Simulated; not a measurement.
# From PBEsol to G0W0: CaHBr (layers cut from the bulk crystal), part 2 of 3

How far does one-shot GW move the PBEsol gap of CaHBr (layers cut from the bulk crystal)?

PBEsol, then G0W0 on it, plane waves, PAW. Known limits of the many-body steps: not at the basis limit; coarse mesh for a sheet; no spin-orbit coupling.

So far: The structure; Relaxing the structure.

### Step 3. The PBEsol band structure

Levels along a band path, at the cheap level, show where the edges lie and whether the meshes to come will hold them.

This step: DFT, PBEsol, plane waves, PAW; PAW set soft_1.

The cell differs from the one that the last finished run ended in (c 53.500 → 48.500 Å).

Contents of input.yaml:

```yaml
crystal:
  lattice:
    - [3.7578415835, 0.0, 0.0]
    - [0.0, 3.7578415835, 0.0]
    - [0.0, 0.0, 48.5]
  atoms:
    - { symbol: Br, position: [0.0, 0.5, 0.3695835134] }
    - { symbol: Ca, position: [0.5, 0.0, 0.3970131459] }
    - { symbol: H, position: [0.5, 0.5, 0.4230615292] }
    - { symbol: H, position: [0.0, 0.0, 0.4230615292] }
    - { symbol: Ca, position: [0.0, 0.5, 0.4491791566] }
    - { symbol: Br, position: [0.5, 0.0, 0.4750535833] }
    - { symbol: Br, position: [0.0, 0.5, 0.5249464167] }
    - { symbol: Ca, position: [0.5, 0.0, 0.5508208434] }
    - { symbol: H, position: [0.5, 0.5, 0.5769384708] }
    - { symbol: H, position: [0.0, 0.0, 0.5769384708] }
    - { symbol: Ca, position: [0.0, 0.5, 0.6029868541] }
    - { symbol: Br, position: [0.5, 0.0, 0.6304164866] }
  periodic: [true, true, false]
kpoints:
  mp_grid: { grid: [6, 6, 1] }
  band_path:
    path: [[0, 0, 0], [0.5, 0, 0], [0.5, 0.5, 0], [0, 0.5, 0], [0, 0, 0]]
    npoints: 10
hamiltonian:
  xc: pbesol
  pseudopotentials: { kind: paw, paw: { folder: soft_1 }, xc_functional: pbe }
scf:
  occupations: { method: fermi_dirac, width: 0.02 }
  n_extra_bands: 8
output:
  eigenvalues: true
  forces: true
  stress: true
  write_density: true
  write_potential: true
  elf: true
  volumetric_format: npy
```

On the command line:

```bash
$ dft run input.yaml --threads 2 --pin off --max-ram 92160MiB --backend cuda --events-out ev --progress --plain --runs-dir out --devices 1 --max-vram 13GiB
```

Numbers of over 12 decimals in the logs are rounded to 6 here.

Output:

```text
[...]
GPUs: using 1 of 1 available (devices: 1).
[...]
GPU FFT provider: cuFFT
GPU libraries: cuBLAS 13.8.2, cuFFT 12.4.0, cuSOLVER 12.3.4
Crystal: 12 atoms, lattice volume = 684.887 Å³
Basis set: ecut = 420 eV, 13363 PW (Γ), exchange–correlation on 54×54×720 points (8 copies of the dense FFT grid, shifted against one another)
Bands: 44, of which v1, the nominal top of the filled ones, is band 36 counted from 1 (35 counted from 0)
Symmetry: 16 space group operations
[...]
k-points: 10 of 36
[...]
GPU buffer pool allocated for 262440 grid points (all kernels)
[...]
SCF iter   1: F=—  HF=-18202.324606 eV  |F-HF|=—  |Δ(HF+E_count)|=         —  Δρ=2.51e-2  dr2=8.47e0  ethr=3.10e-3  ⟨swp⟩=26.9  Hψ=4265  notcnv=0
[...]
SCF iter   9: F=-18199.823600 eV  HF=-18199.823600 eV  |F-HF|=1.13e-8  |Δ(HF+E_count)|=   5.75e-7  Δρ=1.30e-6  dr2=1.19e-8  ethr=1.39e-10  ⟨swp⟩=31.6  Hψ=5421  notcnv=0
SCF 1 converged in 9 iterations: F = -18199.823600 eV  dr2 = 1.19e-8
[...]
NSCF: frozen V_eff on 41 k-points
SCF converged after 9 iterations
Free energy (F): -18199.823600 eV
[...]
Internal energy: -18199.823600 eV  (E = F + TS)
E sigma→0 (E₀):  -18199.823600 eV
Fermi energy:    -4.765801 eV
[...]
--- Forces (eV/Å), atoms counted from 1 ---
  atom   1  Br    -0.00000000     0.00000000    -0.06973730
  atom   2  Ca     0.00000000     0.00000000    -0.06667543
  atom   3  H      0.00000000     0.00000000    -0.00419789
  atom   4  H      0.00000000     0.00000000    -0.00419789
  atom   5  Ca     0.00000000     0.00000000    -0.02986512
  atom   6  Br     0.00000000     0.00000000     0.00688237
  atom   7  Br     0.00000000     0.00000000    -0.00688237
  atom   8  Ca     0.00000000     0.00000000     0.02986512
  atom   9  H      0.00000000     0.00000000     0.00419789
  atom  10  H      0.00000000     0.00000000     0.00419789
  atom  11  Ca     0.00000000     0.00000000     0.06667543
  atom  12  Br     0.00000000     0.00000000     0.06973730
  max |Σ_I F_I| component: 0.00e0 eV/Å
--- 2D stress c σ (N/m, compression-positive) ---
        2.741583       0.000000       0.000000
        0.000000       2.741583       0.000000
        0.000000       0.000000       0.000000
  P = ½ c Tr σ = 2.7416 N/m
--- Band table (eV; the first three rows and the last of 10) ---
  k-point 0: bands = [... 32 lower, -7.4511, -6.8614, -6.8549, -6.8151, -2.8227, -2.7084, -2.0524, -1.9695 (-1.9695°), ... 4 higher]
  k-point 1: bands = [... 32 lower, -7.1495, -6.9536, -6.8248, -6.7369, -2.3998, -2.3029, -2.1447, -1.8063, ... 4 higher]
  k-point 2: bands = [... 32 lower, -7.2427, -7.2325, -6.9474, -6.8766, -2.3024, -2.0286, -1.8746, -1.8234, ... 4 higher]
  k-point 9: bands = [... 32 lower, -7.7231, -7.7231, -7.6829, -7.6829, -2.4696, -2.4696, -1.8768, -1.8768, ... 4 higher]
  ° read free of the cell's end (the report's vacuum.weakly_bound_levels)
```

The job ended after 10 s (1 × NVIDIA H100 80GB HBM3 (shared by 6 runs) with 2 threads of AMD EPYC 7R13 (Zen 3), shared host; peak memory 1.2 GiB; 13 s of CPU time).

Numbers from this step:

* filled bands: 36
* gap: 3.914 eV
* valence top at: k = (0.000, 0.167, 0.000)
* conduction bottom at: Γ
* least direct gap: 3.992 eV
* cell height: 48.5 Å
* thickness between outer atoms: 12.65 Å
* ionisation potential (top face): 6.737 eV
* electron affinity (top face): 2.823 eV

The gap is indirect, with the least direct gap 0.08 eV higher.

The electronic bands at the labelled points (eV, zero at the top of the highest nominally filled band):

| point | band 33 | band 34 | band 35 | band 36 | band 37 | band 38 | band 39 | band 40 |
| --- | --- | --- | --- | --- | --- | --- | --- | --- |
| Γ | -0.71 | -0.12 | -0.12 | -0.08 | 3.91 | 4.03 | 4.68 | 4.77 |
| X | -0.65 | -0.65 | -0.27 | -0.27 | 4.60 | 4.60 | 4.88 | 4.88 |
| S | -0.99 | -0.99 | -0.95 | -0.95 | 4.27 | 4.27 | 4.86 | 4.86 |
| Y | -0.65 | -0.65 | -0.27 | -0.27 | 4.60 | 4.60 | 4.88 | 4.88 |
| Γ | -0.71 | -0.12 | -0.12 | -0.08 | 3.91 | 4.03 | 4.68 | 4.77 |

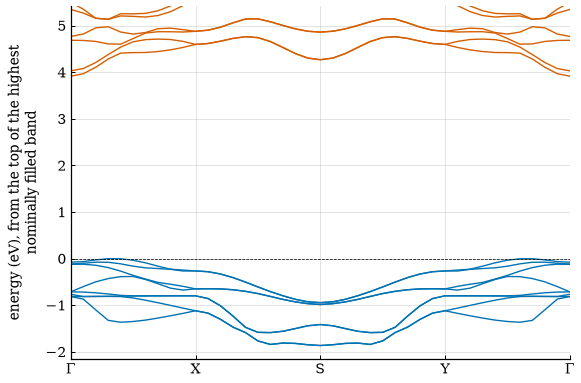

Electronic bands along the path; lines of filled and empty bands in two colours.

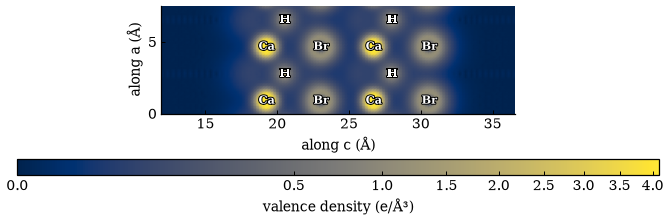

Valence density in the ca plane at fractional y = 0.000, with atoms of Ca and H and Br within 0.2 Å of it. It is the smooth field of the valence electrons, not physical close to the nuclei. The map starts off the cell's origin, so that atoms lie inside it. The colour scale is stretched toward low values. The far vacuum is left out of the map.

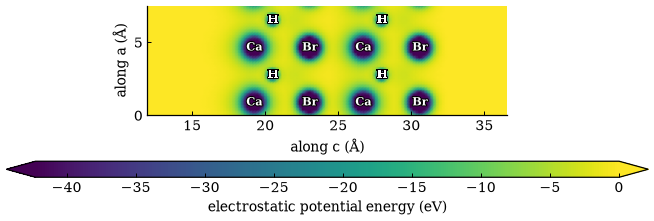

Electrostatic potential energy in the ca plane at fractional y = 0.000, with atoms of Ca and H and Br within 0.2 Å of it. With pseudopotentials it is smooth inside the atoms' cores, unlike the true potential. The map starts off the cell's origin, so that atoms lie inside it. The far vacuum is left out of the map.

### Step 4. The quasiparticle correction

Now the one-shot GW correction: screening in the RPA, then the self-energy of the levels asked for. This step takes PAW set soft_1 files.

This step: G0W0 on PBEsol, plane waves, PAW; PAW set soft_1.

input.yaml, the sections that differ from step 3:

```yaml
kpoints:
  mp_grid: { grid: [6, 6, 1] }
scf:
  occupations: { method: fixed }
  convergence: { dr2_threshold: 1.0e-10 }
gw:
  n_empty_bands: 814
  ecut_chi: 65.0
  qp_bands: [v4, c4]
  qp_kpoints: band_edges
  screening: { model: contour_deformation }
# crystal, hamiltonian: as in step 3
# output: removed
```

Output:

```text
GPUs: using 1 of 1 available (devices: 1).
[...]
GPU FFT provider: cuFFT
GPU libraries: cuBLAS 13.8.2, cuFFT 12.4.0, cuSOLVER 12.3.4
Crystal: 12 atoms, lattice volume = 684.887 Å³
Basis set: ecut = 420 eV, 13363 PW (Γ)
Bands: 48, of which v1, the nominal top of the filled ones, is band 36 counted from 1 (35 counted from 0)
Symmetry: 16 space group operations
[...]
k-points: 10 of 36
[...]
GPU buffer pool allocated for 262440 grid points (all kernels)
[...]
SCF iter   1: F=—  HF=-18202.326928 eV  |F-HF|=—  |Δ(HF+E_count)|=         —  Δρ=2.51e-2  dr2=8.42e0  ethr=3.10e-3  ⟨swp⟩=9.9  Hψ=2806  notcnv=0  defer=101
[...]
SCF iter  12: F=-18199.823592 eV  HF=-18199.823592 eV  |F-HF|=5.82e-11  |Δ(HF+E_count)|=  7.28e-12  Δρ=3.16e-8  dr2=5.99e-12  ethr=1.00e-12  ⟨swp⟩=1.8  Hψ=1385  notcnv=0
SCF 1 converged in 12 iterations: F = -18199.823592 eV  dr2 = 5.99e-12
[...]
the band table was solved once the SCF had ended and its energy, with any forces and stress, was formed, with the checks that follow a solve (2695 applications of the Hamiltonian). They found nothing against the state; the energy, forces and stress were not computed again (output.eigenvalues in the input reference)
[...]
WARN: eigensolver did not converge (k=0): 2 band(s) unlocked after 6 eigensolves, warm-restarted (20 sweeps on the last) at ethr=1.24e-11 eV (storage-precision floor; scheduled 1.00e-12 eV) (lowest unlocked band 853, counted from 0; max residual 7.19e-4 eV among the unlocked bands, 7.19e-4 eV over every band; other slots of this pass that fall short are told together in one closing line; warning suppressed until the next SCF loop or pass starts)
G₀W₀ screening: q 1/10
[... further progress lines ...]
SCF converged after 12 iterations
Free energy (F): -18199.823592 eV
[...]
Internal energy: -18199.823592 eV  (E = F + TS)
E sigma→0 (E₀):  -18199.823592 eV
Fermi energy:    -6.736880 eV
[...]
--- Band table (eV; the first three rows and the last of 10) ---
  k-point 0: bands = [... 32 lower, -7.4510, -6.8613, -6.8548, -6.8150, -2.8227, -2.7083, -2.0524, -1.9695 (-1.9695°), ... 8 higher]
  k-point 1: bands = [... 32 lower, -7.1494, -6.9535, -6.8247, -6.7369, -2.3998, -2.3028, -2.1447, -1.8062, ... 8 higher]
  k-point 2: bands = [... 32 lower, -7.2427, -7.2325, -6.9473, -6.8766, -2.3023, -2.0286, -1.8746, -1.8234, ... 8 higher]
  k-point 9: bands = [... 32 lower, -7.7230, -7.7230, -7.6829, -7.6829, -2.4695, -2.4695, -1.8767, -1.8767, ... 8 higher]
  ° read free of the cell's end (the report's vacuum.weakly_bound_levels)
--- G₀W₀: contour deformation, 6 samples at zero and on the imaginary axis and 1 off it, 36 q-points, 814 empty bands' worth ---
  eigenvalues of the whole cell's RPA ε∞ on this k-mesh (on a slab, of 1 + 4πα/V) = 1.2376, 1.9417, 1.9417; static W/v taken at q = 0 is 0.625428
  band pass: the eigensolver left bands unlocked in 1 slot; of largest residual, k=0: 1 band unlocked, the lowest band 854 (counted from 1), max residual 7.19e-4 eV over all its bands; `*` marks the rows of those k-points, and any row can be off: every row's sums read bands of every k-point
  gw.qp_kpoints: band_edges: 10 of 10 stored k-points solved, in 2 passes; an edge of the gap read off the rows below is read off those points alone
    ik  band        ε_KS         Σx   Σc(E_QP)       V_xc       Z   E_QP_lin       E_QP  E_QP is
     0    33     -7.4510   -19.9249     2.3602   -16.4861  0.7963    -8.5442    -8.5294  root *
     0    34     -6.8613   -14.4556     1.7361   -11.6703  0.7880    -7.9239    -7.9105  root *
     0    35     -6.8548   -14.4716     1.7420   -11.6787  0.7880    -7.9192    -7.9057  root *
     0    36     -6.8150   -18.4181     2.2155   -15.0609  0.7940    -7.9739    -7.9568  root *
     0    37     -2.8227    -6.6312    -4.0378   -12.2375  0.8146    -1.2237    -1.2543  root *
     0    38     -2.7083    -6.7245    -4.1340   -12.4923  0.8121    -1.0398    -1.0745  root *
     0    39     -2.0524    -6.3909    -4.0994   -11.9431  0.8122    -0.5702    -0.5997  root *
     0    40     -1.9695    -6.5136    -3.6401   -11.3310  0.8275    -0.7761    -0.7922  root *
     1    33     -7.1494   -18.0029     2.2676   -14.5169  0.7902    -8.3888    -8.3677  root
     1    34     -6.9535   -16.2336     2.0530   -13.0394  0.7886    -8.1117    -8.0946  root
     1    35     -6.8247   -15.4408     1.9055   -12.4382  0.7890    -7.9367    -7.9218  root
     1    36     -6.7369   -17.4072     2.0789   -14.2231  0.7922    -7.8574    -7.8421  root
     1    37     -2.3998    -6.7499    -4.1457   -12.4842  0.8117    -0.7778    -0.8112  root
     1    38     -2.3028    -7.0053    -4.2034   -12.8753  0.8091    -0.5978    -0.6362  root
     1    39     -2.1447    -6.8097    -4.2089   -12.6505  0.8081    -0.4744    -0.5127  root
     1    40     -1.8062    -7.0211    -4.2866   -13.0158  0.8068    -0.0551    -0.0981  root
     2    33     -7.2427   -15.9028     2.1894   -12.5017  0.7846    -8.4751    -8.4543  root
     2    34     -7.2325   -16.9615     2.2473   -13.4784  0.7857    -8.4909    -8.4682  root
     2    35     -6.9473   -17.6842     2.2175   -14.2820  0.7905    -8.1510    -8.1320  root
     2    36     -6.8766   -17.3427     2.1337   -14.0979  0.7909    -8.0034    -7.9877  root
     2    37     -2.3023    -6.6946    -4.2413   -12.5733  0.8087    -0.6271    -0.6649  root
     2    38     -2.0286    -6.6390    -4.2351   -12.5631  0.8072    -0.2964    -0.3395  root
     2    39     -1.8746    -7.2805    -4.3316   -13.2938  0.8064    -0.1523    -0.1929  root
     2    40     -1.8234    -6.6851    -4.3234   -12.7065  0.8060    -0.0809    -0.1254  root
     3    33     -7.3881   -16.8754     2.2906   -13.3448  0.7842    -8.6513    -8.6280  root
     3    34     -7.3881   -16.8754     2.2906   -13.3448  0.7842    -8.6513    -8.6280  root
     3    35     -7.0028   -17.5709     2.2072   -14.2048  0.7899    -8.1797    -8.1617  root
     3    36     -7.0028   -17.5709     2.2072   -14.2048  0.7899    -8.1797    -8.1617  root
     3    37     -2.1410    -6.3946    -4.2969   -12.3523  0.8080    -0.4391    -0.4802  root
     3    38     -2.1410    -6.3946    -4.2969   -12.3523  0.8080    -0.4391    -0.4802  root
     3    39     -1.8595    -7.0487    -4.4030   -13.1932  0.8038    -0.0715    -0.1181  root
     3    40     -1.8595    -7.0487    -4.4030   -13.1932  0.8038    -0.0715    -0.1181  root
     4    33     -7.0310   -18.3560     2.2700   -14.8910  0.7915    -8.2458    -8.2261  root
     4    34     -6.9507   -15.2386     1.9774   -12.1280  0.7864    -8.1005    -8.0838  root
     4    35     -6.8846   -15.5569     1.9696   -12.4722  0.7878    -8.0155    -7.9998  root
     4    36     -6.8842   -18.5578     2.2561   -15.1534  0.7922    -8.0500    -8.0324  root
     4    37     -2.1288    -6.8816    -4.2216   -12.7342  0.8079    -0.4598    -0.4978  root
     4    38     -1.8955    -7.1604    -4.3112   -13.2227  0.8050    -0.0989    -0.1443  root
     4    39     -1.8639    -7.3510    -4.3687   -13.4770  0.8037    -0.0605    -0.1066  root
     4    40     -1.7907    -7.4732    -4.4076   -13.6706  0.8021     0.0482    -0.0009  root
     5    33     -7.2492   -16.7707     2.2389   -13.3082  0.7847    -8.4949    -8.4728  root
     5    34     -7.2475   -15.9647     2.1911   -12.5855  0.7843    -8.4553    -8.4355  root
     5    35     -7.0726   -17.2208     2.2029   -13.8741  0.7884    -8.2339    -8.2163  root
     5    36     -7.0568   -17.6820     2.2286   -14.2716  0.7890    -8.2579    -8.2385  root
     5    37     -2.0919    -6.8610    -4.2754   -12.7732  0.8067    -0.4162    -0.4551  root
     5    38     -1.8908    -6.8208    -4.3297   -12.8337  0.8057    -0.1651    -0.2075  root
     5    39     -1.7132    -6.9770    -4.3164   -13.0091  0.8053     0.0475     0.0026  root
     5    40     -1.6275    -6.4531    -4.3112   -12.4868  0.8056     0.1430     0.0949  root
[...]
8    37     -2.1617    -6.4810    -4.0996   -11.9841  0.8123    -0.7318    -0.7581  root
     8    38     -2.1617    -6.4810    -4.0996   -11.9841  0.8123    -0.7318    -0.7581  root
     8    39     -1.7080    -6.9910    -4.1516   -12.6568  0.8061    -0.1596    -0.1937  root
     8    40     -1.7080    -6.9910    -4.1516   -12.6568  0.8061    -0.1596    -0.1937  root
     9    33     -7.7230   -15.6712     2.4940   -11.8959  0.7754    -9.0302    -9.0043  root
     9    34     -7.7230   -15.6712     2.4940   -11.8959  0.7754    -9.0302    -9.0043  root
     9    35     -7.6829   -15.7082     2.4537   -11.9940  0.7763    -8.9680    -8.9433  root
     9    36     -7.6829   -15.7082     2.4537   -11.9940  0.7763    -8.9680    -8.9433  root
     9    37     -2.4695    -6.2407    -3.9170   -11.4080  0.8180    -1.2003    -1.2192  root
     9    38     -2.4695    -6.2407    -3.9170   -11.4080  0.8180    -1.2003    -1.2192  root
     9    39     -1.8767    -6.9287    -3.9755   -12.2791  0.8103    -0.4757    -0.5019  root
     9    40     -1.8767    -6.9287    -3.9755   -12.2791  0.8103    -0.4757    -0.5019  root
```

The job ended after 75 s (1 × NVIDIA H100 80GB HBM3 (shared by 6 runs) with 2 threads; peak memory 4.2 GiB).

This step gave:

```yaml
bands_summed: 850
plane_waves_in_the_screening_matrix: 875
q_points_in_the_mesh: 36
g0w0_gap_on_the_mesh: 6.588 eV
k_of_the_valence_top: 0, 0.1667, 0
k_of_the_conduction_bottom: 0, 0, 0
starting_gap_on_the_mesh: 3.914 eV
z_at_the_valence_top: 0.7922
z_at_the_conduction_bottom: 0.8146
least_direct_g0w0_gap_on_the_computed_points: 6.651 eV
```

The gap on the mesh goes from 3.91 eV to 6.59 eV, a correction of +2.67 eV. Between the two edge states, bare exchange in place of the xc potential would open the gap by 8.79 eV, and correlation takes back 6.12 eV.

Limits: finite bands, cutoff and mesh; coarse mesh for a sheet; no spin-orbit coupling. v1 is the top filled band, c1 the lowest empty one. Levels before and after the correction, in eV, zero at the valence-band top of each column:

|  | conduction bottom | valence top |
| --- | --- | --- |
| Kohn-Sham | 3.91 | 0.00 |
| G0W0 | 6.59 | 0.00 |

|  | level | occupation | energy (eV) |
| --- | --- | --- | --- |
| Kohn-Sham | Γ v3 | 2 | -0.124 |
| Kohn-Sham | Γ v2 | 2 | -0.118 |
| Kohn-Sham | Γ v1 | 2 | -0.078 |
| Kohn-Sham | Γ c1 | 0 | 3.914 |
| Kohn-Sham | Γ c2 | 0 | 4.029 |
| Kohn-Sham | Γ c3 | 0 | 4.684 |
| Kohn-Sham | (0 0.167 0) v3 | 2 | -0.217 |
| Kohn-Sham | (0 0.167 0) v2 | 2 | -0.088 |
| Kohn-Sham | (0 0.167 0) v1 | 2 | 0.000 |
| Kohn-Sham | (0 0.167 0) c1 | 0 | 4.337 |
| Kohn-Sham | (0 0.167 0) c2 | 0 | 4.434 |
| Kohn-Sham | (0 0.167 0) c3 | 0 | 4.592 |
| G0W0 | Γ v3 | 2 | -0.068 |
| G0W0 | Γ v2 | 2 | -0.064 |
| G0W0 | Γ v1 | 2 | -0.115 |
| G0W0 | Γ c1 | 0 | 6.588 |
| G0W0 | Γ c2 | 0 | 6.768 |
| G0W0 | Γ c3 | 0 | 7.242 |
| G0W0 | (0 0.167 0) v3 | 2 | -0.253 |
| G0W0 | (0 0.167 0) v2 | 2 | -0.080 |
| G0W0 | (0 0.167 0) v1 | 2 | 0.000 |
| G0W0 | (0 0.167 0) c1 | 0 | 7.031 |
| G0W0 | (0 0.167 0) c2 | 0 | 7.206 |
| G0W0 | (0 0.167 0) c3 | 0 | 7.329 |

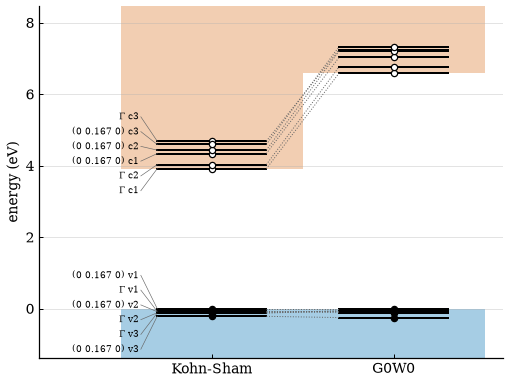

Levels before and after the correction. Shaded: valence and conduction bands. Filled marks are occupied levels, open marks empty ones.

How the two edges are built up, in eV (the quasiparticle level is the starting level plus Σx plus Σc less Vxc):

| run | edge | start | Σx | Σc | Vxc | Z | QP |
| --- | --- | --- | --- | --- | --- | --- | --- |
| G0W0 | valence top | -6.74 | -17.41 | 2.08 | -14.22 | 0.79 | -7.84 |
| G0W0 | conduction bottom | -2.82 | -6.63 | -4.04 | -12.24 | 0.81 | -1.25 |

(Part 2 of 3 ends here.)

[Paths, hosts, dates, memory and timing lines, banners, echoed tables and standing remarks are left out of the program output.]

[Logs are printed without paths, hosts, clocks, repeated set-up lines and the standing remarks that a program may print on its own settings, such as how far it seeks lower states.]

[Runs of the session that timed out or met a known fault of the program may be left out.]

[Cells called generated may have been cut or substituted from an entry of the Crystallography Open Database or the Materials Project.]

[Hosts, paths, dates, database ids (printed as entryN), source tags and the programs' standing remarks are cut or masked in the printed files.]
